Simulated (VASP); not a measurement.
# A VASP study of BaCuSe2 (PBE + D3): structure first, properties next, part 4 of 5

Wanted: the relaxed cell of BaCuSe2 and its properties. The cell is invented: it takes the structure of a Materials Project entry for BaCuS2 (space group 119 there), with some of its atoms replaced by other elements, volume scaled by an estimate. It may not be a known or stable phase.

VASP 6.6.1; PBE with D3, no spin polarisation; plane waves and PAW (Ba_sv, Se, Cu); invented cell.

Still holding for the runs below: This run has no spin polarisation, although Cu can carry a moment. Its electron count is odd, so without a moment it is a metal by construction.

So far. Step 6 (Total and projected DOS (PBE + D3)): The finer mesh and the other smearing move the Fermi level by -0.02 eV from the 8×8×8 run, a small shift, which tests the Fermi level alone. Of the states within 0.3 eV of the Fermi level, the largest shares in the PAW spheres are Se p 39 % and Cu d 22 %. The rest lies in smaller channels or between the spheres. Step 7 (Volume scan with PBE + D3): The pressure here is 4.03 GPa.

### 8. Volume scan with PBE + D3 (run 2)

The input, INCAR:

```
SYSTEM = BaCuSe2
PREC = Accurate
ENCUT = 400
EDIFF = 1E-06
NELM = 100
ISMEAR = -1
SIGMA = 0.05
LREAL = .FALSE.
ALGO = Normal
GGA = PE
IVDW = 11
NBANDS = 22
LORBIT = 11
LWAVE = .FALSE.
LCHARG = .FALSE.
KPAR = 2
ISIF = 2
```

The input, POSCAR:

```
BaCuSe2
1.0
   -2.0640642688      2.0640642688      5.6127429429
    2.0640642688     -2.0640642688      5.6127429429
    2.0640642688      2.0640642688     -5.6127429429
Ba Se Cu
1 2 1
Direct
    0.0000000000      0.0000000000      0.0000000000
    0.6426053901      0.6426053901      0.0000000000
    0.3573946099      0.3573946099      0.0000000000
    0.7500000000      0.2500000000      0.5000000000
```

The input, KPOINTS:

```
Automatic mesh
0
Gamma
8 8 8
0 0 0
```

Potentials, in the order of the species: Ba_sv, Se and Cu (PBE family, release 64).

The run is started by

```console
> mpirun -np 2 vasp_std
```

The program printed:

```text
[... set-up lines as in an earlier step ...]
 entering main loop
       N       E                     dE             d eps       ncg     rms          rms(c)
DAV:   1     0.236435503434E+03    0.23644E+03   -0.11889E+04  2596   0.123E+03
DAV:   2     0.532468233405E+01   -0.23111E+03   -0.21871E+03  2810   0.298E+02
DAV:   3    -0.179172140413E+02   -0.23242E+02   -0.21969E+02  3542   0.100E+02
DAV:   4    -0.188772867936E+02   -0.96007E+00   -0.95359E+00  3646   0.190E+01
DAV:   5    -0.189142377359E+02   -0.36951E-01   -0.36917E-01  3646   0.341E+00    0.154E+01
DAV:   6    -0.222361211730E+02   -0.33219E+01   -0.72144E+01  2854   0.197E+02    0.137E+01
DAV:   7    -0.168595996630E+02    0.53765E+01   -0.16534E+01  3052   0.918E+01    0.524E+00
DAV:   8    -0.165143475974E+02    0.34525E+00   -0.40292E+00  4074   0.518E+01    0.249E+00
DAV:   9    -0.165336092649E+02   -0.19262E-01   -0.76570E-01  4158   0.203E+01    0.881E-01
DAV:  10    -0.165271380994E+02    0.64712E-02   -0.81338E-02  3966   0.817E+00    0.269E-01
DAV:  11    -0.165277812506E+02   -0.64315E-03   -0.11453E-02  4024   0.283E+00    0.207E-01
DAV:  12    -0.165277819043E+02   -0.65369E-06   -0.23289E-03  4034   0.977E-01    0.175E-02
DAV:  13    -0.165277962896E+02   -0.14385E-04   -0.17632E-04  4214   0.119E-01    0.142E-02
DAV:  14    -0.165277981085E+02   -0.18189E-05   -0.21993E-05  4110   0.112E-01    0.778E-03
DAV:  15    -0.165277976287E+02    0.47981E-06   -0.38914E-06  2838   0.620E-02
   1 F= -.17561565E+02 E0= -.17550818E+02  d E =-.214951E-01
```

It took 2 min on 2 MPI ranks of AMD EPYC 7R43, shared host; peak memory 0.56 GiB; 3.9 min of CPU time.

Parts of OUTCAR (step 8):

```text
   ENCUT  =  400.0 eV  29.40 Ry    5.42 a.u.  10.32 10.32 10.32*2*pi/ulx,y,z

   NELECT =      33.0000    total number of electrons

 E-fermi :   3.7645

 k-point     1 :       0.0000    0.0000    0.0000
  band No.  band energies     occupation
    ...
     12       1.3718      2.00000
     13       1.7662      2.00000
     14       1.7662      2.00000
     15       3.7568      1.07672
     16       3.7568      1.07672
     17       4.7735      0.00000
     18       4.9698      0.00000
     19       6.3561      0.00000
     20       8.5327      0.00000
     21       8.9494      0.00000
    ...

 Edisp (eV)   -1.03377

  Total       1.60548     1.60548     1.36134     0.00000     0.00000     0.00000
  in kB      26.89274    26.89274    22.80322     0.00000     0.00000     0.00000
  external pressure =       25.53 kB  Pullay stress =        0.00 kB

 POSITION                                       TOTAL-FORCE (eV/Angst)
 -----------------------------------------------------------------------------------
      0.00000      0.00000      0.00000        -0.000000     -0.000000      0.000000
      0.00000      0.00000      7.21356         0.000000      0.000000     -0.043665
      0.00000      0.00000      4.01193        -0.000000     -0.000000      0.043665
      0.00000      2.06406      2.80637        -0.000000     -0.000000      0.000000
 -----------------------------------------------------------------------------------
    total drift:                               -0.000001      0.000001      0.000000

  FREE ENERGIE OF THE ION-ELECTRON SYSTEM (eV)
  ---------------------------------------------------
  free  energy   TOTEN  =       -17.5615652143 eV

  energy  without entropy=      -17.5400700995  energy(sigma->0) =      -17.55081766

[... 3 parts as in an earlier step ...]

[... 13 further parts left out ...]
```

This step gave:

| Property | Result |
| --- | --- |
| SCF cycles | 15 |
| free energy (TOTEN) | -17.56 eV |
| energy at zero smearing | -17.55 eV |
| Fermi energy | 3.764 eV |
| pressure | 2.553 GPa |

The pressure falls from 4.03 to 2.55 GPa.

The run ends at a pressure of 2.55 GPa, with forces up to 0.044 eV/Å.

### 9. Volume scan with PBE + D3 (run 3)

INCAR is that of step 8.

The input, POSCAR:

```
BaCuSe2
1.0
   -2.0782996447      2.0782996447      5.6514527382
    2.0782996447     -2.0782996447      5.6514527382
    2.0782996447      2.0782996447     -5.6514527382
Ba Se Cu
1 2 1
Direct
    0.0000000000      0.0000000000      0.0000000000
    0.6426053901      0.6426053901      0.0000000000
    0.3573946099      0.3573946099      0.0000000000
    0.7500000000      0.2500000000      0.5000000000
```

KPOINTS is that of step 8.

The run is started by

```console
> mpirun -np 2 vasp_std
```

The program printed:

```text
[... set-up lines as in an earlier step ...]
 entering main loop
       N       E                     dE             d eps       ncg     rms          rms(c)
DAV:   1     0.232849391636E+03    0.23285E+03   -0.11819E+04  2596   0.122E+03
DAV:   2     0.444885053433E+01   -0.22840E+03   -0.21573E+03  2826   0.294E+02
DAV:   3    -0.178878551553E+02   -0.22337E+02   -0.21015E+02  3514   0.982E+01
DAV:   4    -0.188738714443E+02   -0.98602E+00   -0.97890E+00  3638   0.193E+01
[...]
DAV:  13    -0.165778047604E+02   -0.13106E-04   -0.16232E-04  4184   0.942E-02    0.142E-02
DAV:  14    -0.165778066548E+02   -0.18944E-05   -0.14392E-05  4062   0.681E-02    0.658E-03
DAV:  15    -0.165778064710E+02    0.18383E-06   -0.31167E-06  2822   0.534E-02
   1 F= -.17586155E+02 E0= -.17575058E+02  d E =-.221944E-01
```

Elapsed: 1.8 min, on 2 MPI ranks; peak memory 0.57 GiB; 3.6 min of CPU time.

From OUTCAR (step 9):

```text
 Edisp (eV)   -1.00835

  Total       0.78250     0.78250     0.65939     0.00000    -0.00000     0.00000
  in kB      12.83980    12.83980    10.81978     0.00000    -0.00000     0.00000
  external pressure =       12.17 kB  Pullay stress =        0.00 kB

 POSITION                                       TOTAL-FORCE (eV/Angst)
 -----------------------------------------------------------------------------------
      0.00000      0.00000      0.00000        -0.000000      0.000000     -0.000000
      0.00000      0.00000      7.26331         0.000000     -0.000000     -0.020377
      0.00000      0.00000      4.03960         0.000000     -0.000000      0.020377
     -0.00000      2.07830      2.82573        -0.000000      0.000000     -0.000000
 -----------------------------------------------------------------------------------
    total drift:                               -0.000001      0.000001      0.000000

  FREE ENERGIE OF THE ION-ELECTRON SYSTEM (eV)
  ---------------------------------------------------
  free  energy   TOTEN  =       -17.5861554015 eV

  energy  without entropy=      -17.5639610331  energy(sigma->0) =      -17.57505822

[... 1 part as in an earlier step ...]

[... 2 further parts left out ...]
[key lines of the parts left out:]
E-fermi :   3.5936
```

The pressure falls from 2.55 to 1.22 GPa.

The run ends at a pressure of 1.22 GPa, with forces up to 0.020 eV/Å.

### 10. Volume scan with PBE + D3 (run 4)

INCAR is that of step 9.

The input, POSCAR:

```
BaCuSe2
1.0
   -2.0923426358      2.0923426358      5.6896393880
    2.0923426358     -2.0923426358      5.6896393880
    2.0923426358      2.0923426358     -5.6896393880
Ba Se Cu
1 2 1
Direct
    0.0000000000      0.0000000000      0.0000000000
    0.6426053901      0.6426053901      0.0000000000
    0.3573946099      0.3573946099      0.0000000000
    0.7500000000      0.2500000000      0.5000000000
```

KPOINTS is that of step 9.

The run is started by

```console
> mpirun -np 2 vasp_std
```

The program printed:

```text
[... set-up lines as in an earlier step ...]
 entering main loop
       N       E                     dE             d eps       ncg     rms          rms(c)
DAV:   1     0.236939645202E+03    0.23694E+03   -0.11889E+04  2596   0.122E+03
DAV:   2     0.548382636041E+01   -0.23146E+03   -0.21796E+03  2926   0.294E+02
DAV:   3    -0.178558498776E+02   -0.23340E+02   -0.21989E+02  3526   0.995E+01
[... 1 cycle as in an earlier step ...]
DAV:   5    -0.188987677167E+02   -0.43464E-01   -0.43416E-01  3724   0.370E+00    0.149E+01
DAV:   6    -0.221317991266E+02   -0.32330E+01   -0.69287E+01  2854   0.189E+02    0.135E+01
DAV:   7    -0.169486634748E+02    0.51831E+01   -0.15785E+01  3052   0.851E+01    0.513E+00
DAV:   8    -0.165918067469E+02    0.35686E+00   -0.37395E+00  4034   0.496E+01    0.232E+00
[... 1 cycle as in an earlier step ...]
DAV:  10    -0.166106001195E+02    0.55255E-02   -0.73679E-02  4030   0.764E+00    0.273E-01
[... 1 cycle as in an earlier step ...]
DAV:  12    -0.166111633693E+02   -0.60885E-04   -0.22189E-03  4034   0.861E-01    0.192E-02
DAV:  13    -0.166111736146E+02   -0.10245E-04   -0.13803E-04  4018   0.754E-02    0.147E-02
DAV:  14    -0.166111750715E+02   -0.14569E-05   -0.10596E-05  3190   0.232E-02    0.500E-03
DAV:  15    -0.166111752562E+02   -0.18466E-06   -0.17647E-06  2458   0.368E-02
   1 F= -.17595297E+02 E0= -.17583849E+02  d E =-.228962E-01
```

The job ended after 1.9 min (2 MPI ranks; peak memory 0.59 GiB; 3.7 min of CPU time).

From OUTCAR (step 10):

```text
 Edisp (eV)   -0.98412

 POSITION                                       TOTAL-FORCE (eV/Angst)
 -----------------------------------------------------------------------------------
      0.00000      0.00000      0.00000         0.000000      0.000000     -0.000000
      0.00000      0.00000      7.31239         0.000000      0.000000      0.000734
      0.00000      0.00000      4.06689        -0.000000     -0.000000     -0.000734
     -0.00000      2.09234      2.84482         0.000000      0.000000      0.000000
 -----------------------------------------------------------------------------------
    total drift:                               -0.000002      0.000002      0.000000

  FREE ENERGIE OF THE ION-ELECTRON SYSTEM (eV)
  ---------------------------------------------------
  free  energy   TOTEN  =       -17.5952973933 eV

  energy  without entropy=      -17.5724012125  energy(sigma->0) =      -17.58384930

[... 3 parts as in an earlier step ...]

[... 1 further part left out ...]
[key lines of the parts left out:]
E-fermi :   3.4295
```

The pressure falls from 1.22 to 0.03 GPa.

The run ends at a pressure of 0.03 GPa, with forces up to 7.3e-4 eV/Å.

### 11. Volume scan with PBE + D3 (run 5)

INCAR is that of step 10.

The input, POSCAR:

```
BaCuSe2
1.0
   -2.1061996134      2.1061996134      5.7273202172
    2.1061996134     -2.1061996134      5.7273202172
    2.1061996134      2.1061996134     -5.7273202172
Ba Se Cu
1 2 1
Direct
    0.0000000000      0.0000000000      0.0000000000
    0.6426053901      0.6426053901      0.0000000000
    0.3573946099      0.3573946099      0.0000000000
    0.7500000000      0.2500000000      0.5000000000
```

KPOINTS is that of step 10.

The run is started by

```console
> mpirun -np 2 vasp_std
```

The program printed:

```text
[... set-up lines as in an earlier step ...]
 entering main loop
       N       E                     dE             d eps       ncg     rms          rms(c)
DAV:   1     0.233884083830E+03    0.23388E+03   -0.11864E+04  2596   0.122E+03
DAV:   2     0.557802271772E+01   -0.22831E+03   -0.21585E+03  2790   0.294E+02
DAV:   3    -0.178702232262E+02   -0.23448E+02   -0.22089E+02  3552   0.996E+01
DAV:   4    -0.188327916253E+02   -0.96257E+00   -0.95424E+00  3682   0.188E+01
[...]
DAV:  13    -0.166296018900E+02   -0.75382E-05   -0.12578E-04  4134   0.752E-02    0.157E-02
DAV:  14    -0.166296026906E+02   -0.80064E-06   -0.10830E-05  4068   0.475E-02    0.433E-03
DAV:  15    -0.166296030508E+02   -0.36017E-06   -0.13122E-06  2288   0.245E-02
   1 F= -.17590634E+02 E0= -.17578837E+02  d E =-.235944E-01
```

It took 1.8 min on 2 MPI ranks; peak memory 0.59 GiB; 3.5 min of CPU time.

Parts of OUTCAR (step 11):

```text
 Edisp (eV)   -0.96103

  Total      -0.69009    -0.69009    -0.59355     0.00000     0.00000     0.00000
  in kB     -10.87945   -10.87945    -9.35752     0.00000     0.00000     0.00000
  external pressure =      -10.37 kB  Pullay stress =        0.00 kB

 POSITION                                       TOTAL-FORCE (eV/Angst)
 -----------------------------------------------------------------------------------
      0.00000      0.00000      0.00000        -0.000000     -0.000000      0.000000
      0.00000      0.00000      7.36081         0.000000      0.000000      0.020180
      0.00000      0.00000      4.09383         0.000000      0.000000     -0.020180
     -0.00000      2.10620      2.86366        -0.000000     -0.000000      0.000000
 -----------------------------------------------------------------------------------
    total drift:                               -0.000002      0.000002      0.000000

  FREE ENERGIE OF THE ION-ELECTRON SYSTEM (eV)
  ---------------------------------------------------
  free  energy   TOTEN  =       -17.5906343629 eV

  energy  without entropy=      -17.5670400005  energy(sigma->0) =      -17.57883718

[... 1 part as in an earlier step ...]

[... 2 further parts left out ...]
[key lines of the parts left out:]
E-fermi :   3.2719
```

The pressure falls from 0.03 to -1.04 GPa.

The run ends at a pressure of -1.04 GPa, with forces up to 0.020 eV/Å.

### 12. Volume scan with PBE + D3 (run 6)

INCAR is that of step 11.

The input, POSCAR:

```
BaCuSe2
1.0
   -2.1198766175      2.1198766175      5.7645116503
    2.1198766175     -2.1198766175      5.7645116503
    2.1198766175      2.1198766175     -5.7645116503
Ba Se Cu
1 2 1
Direct
    0.0000000000      0.0000000000      0.0000000000
    0.6426053901      0.6426053901      0.0000000000
    0.3573946099      0.3573946099      0.0000000000
    0.7500000000      0.2500000000      0.5000000000
```

KPOINTS is that of step 11.

The run is started by

```console
> mpirun -np 2 vasp_std
```

The program printed:

```text
[... set-up lines as in an earlier step ...]
 entering main loop
       N       E                     dE             d eps       ncg     rms          rms(c)
DAV:   1     0.229502435335E+03    0.22950E+03   -0.11688E+04  2596   0.120E+03
DAV:   2     0.413015317681E+01   -0.22537E+03   -0.21316E+03  2844   0.289E+02
DAV:   3    -0.178764737720E+02   -0.22007E+02   -0.20838E+02  3560   0.965E+01
DAV:   4    -0.187999891394E+02   -0.92352E+00   -0.91642E+00  3706   0.184E+01
[...]
DAV:  13    -0.166346911567E+02   -0.71244E-05   -0.12117E-04  3976   0.701E-02    0.160E-02
DAV:  14    -0.166346917635E+02   -0.60679E-06   -0.11734E-05  4122   0.614E-02    0.440E-03
DAV:  15    -0.166346921546E+02   -0.39113E-06   -0.16136E-06  2274   0.243E-02
   1 F= -.17573715E+02 E0= -.17561575E+02  d E =-.242794E-01
```

The job ended after 1.7 min (2 MPI ranks; peak memory 0.6 GiB).

Parts of OUTCAR (step 12):

```text
 Edisp (eV)   -0.93902

  Total      -1.34617    -1.34617    -1.15091     0.00000     0.00000     0.00000
  in kB     -20.81452   -20.81452   -17.79540     0.00000     0.00000     0.00000
  external pressure =      -19.81 kB  Pullay stress =        0.00 kB

 POSITION                                       TOTAL-FORCE (eV/Angst)
 -----------------------------------------------------------------------------------
      0.00000      0.00000      0.00000        -0.000000     -0.000000      0.000000
      0.00000      0.00000      7.40861         0.000000      0.000000      0.038285
      0.00000      0.00000      4.12041        -0.000000     -0.000000     -0.038285
      0.00000      2.11988      2.88226        -0.000000     -0.000000     -0.000000
 -----------------------------------------------------------------------------------
    total drift:                               -0.000003      0.000003      0.000000

  FREE ENERGIE OF THE ION-ELECTRON SYSTEM (eV)
  ---------------------------------------------------
  free  energy   TOTEN  =       -17.5737150121 eV

  energy  without entropy=      -17.5494356357  energy(sigma->0) =      -17.56157532

[... 1 part as in an earlier step ...]

[... 2 further parts left out ...]
[key lines of the parts left out:]
E-fermi :   3.1203
```

The pressure falls from -1.04 to -1.98 GPa.

The run ends at a pressure of -1.98 GPa, with forces up to 0.038 eV/Å.

### 13. Volume scan with PBE + D3 (run 7)

A prediction first. A parabola through the 6 pressures of evenly scaled cells so far, P = 0.03 -56.4 t +134 t² GPa with t = ln(V/V₁) and V₁ the volume at scale 1, gives -2.80 GPa at t = +0.0583.

INCAR is that of step 12.

The input, POSCAR:

```
BaCuSe2
1.0
   -2.1333793804      2.1333793804      5.8012292750
    2.1333793804     -2.1333793804      5.8012292750
    2.1333793804      2.1333793804     -5.8012292750
Ba Se Cu
1 2 1
Direct
    0.0000000000      0.0000000000      0.0000000000
    0.6426053901      0.6426053901      0.0000000000
    0.3573946099      0.3573946099      0.0000000000
    0.7500000000      0.2500000000      0.5000000000
```

KPOINTS is that of step 12.

The run is started by

```console
> mpirun -np 2 vasp_std
```

The program printed:

```text
[... set-up lines as in an earlier step ...]
 entering main loop
       N       E                     dE             d eps       ncg     rms          rms(c)
DAV:   1     0.232578495145E+03    0.23258E+03   -0.11677E+04  2596   0.119E+03
DAV:   2     0.512242663364E+01   -0.22746E+03   -0.21502E+03  2894   0.286E+02
DAV:   3    -0.178070986701E+02   -0.22930E+02   -0.21672E+02  3612   0.967E+01
DAV:   4    -0.187541275372E+02   -0.94703E+00   -0.93932E+00  3724   0.186E+01
[...]
DAV:  13    -0.166277448814E+02   -0.30379E-05   -0.10570E-04  4168   0.763E-02    0.179E-02
DAV:  14    -0.166277443993E+02    0.48213E-06   -0.14073E-05  4124   0.932E-02    0.539E-03
DAV:  15    -0.166277449953E+02   -0.59601E-06   -0.33521E-06  2940   0.176E-02
   1 F= -.17545789E+02 E0= -.17533315E+02  d E =-.249486E-01
```

The job ended after 2.5 min (2 MPI ranks; peak memory 0.68 GiB).

OUTCAR, selected parts (step 13):

```text
 Edisp (eV)   -0.91804

  Total      -1.95128    -1.95128    -1.66426     0.00000     0.00000     0.00000
  in kB     -29.60157   -29.60157   -25.24736     0.00000     0.00000     0.00000
  external pressure =      -28.15 kB  Pullay stress =        0.00 kB

 POSITION                                       TOTAL-FORCE (eV/Angst)
 -----------------------------------------------------------------------------------
      0.00000      0.00000      0.00000        -0.000000      0.000000      0.000000
      0.00000      0.00000      7.45580         0.000000     -0.000000      0.055011
      0.00000      0.00000      4.14666         0.000000     -0.000000     -0.055011
      0.00000      2.13338      2.90061        -0.000000      0.000000     -0.000000
 -----------------------------------------------------------------------------------
    total drift:                               -0.000001      0.000001      0.000000

  FREE ENERGIE OF THE ION-ELECTRON SYSTEM (eV)
  ---------------------------------------------------
  free  energy   TOTEN  =       -17.5457892850 eV

  energy  without entropy=      -17.5208406689  energy(sigma->0) =      -17.53331498

[... 1 part as in an earlier step ...]

[... 2 further parts left out ...]
[key lines of the parts left out:]
E-fermi :   2.9745
```

The pressure falls from -1.98 to -2.82 GPa. The parabola predicted -2.80 GPa, +0.01 GPa off.

### 14. Comparing the runs

Times are for 2 MPI ranks of AMD EPYC 7R43, shared host. The series side by side:

```
no.  volume scale  energy above the lowest point (meV/atom)  pressure (GPa)     time  memory (GiB)
  1          0.94                                     18.65           4.031  2.4 min          0.58
  2          0.96                                      8.26           2.553    2 min          0.56
  3          0.98                                       2.2           1.217  1.8 min          0.57
  4             1                                         0         0.02885  1.9 min          0.59
  5          1.02                                      1.25          -1.037  1.8 min          0.59
  6          1.04                                      5.57          -1.981  1.7 min           0.6
  7          1.06                                     12.63          -2.815  2.5 min          0.68
```

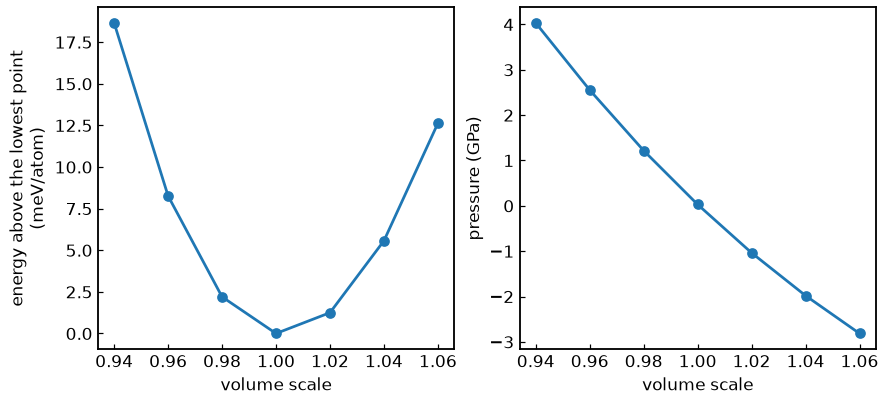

The series as plots.

[end of part 4 of 5]

[Lines on the potential files, build, host, timing and source positions are cut from VASP's logs without a mark.]

[Logs are printed without paths, hosts, clocks, repeated set-up lines and the standing remarks that a program may print on its own settings, such as how far it seeks lower states.]

[Hosts, paths, dates, database ids (printed as entryN), source tags and the programs' standing remarks are cut or masked in the printed files.]

[A measured line is paired with the nearest computed mode of its activity, which favours agreement.]

[In band tables of VASP the shares of atoms and orbitals are scaled to a sum of 1 inside the atoms' spheres.]
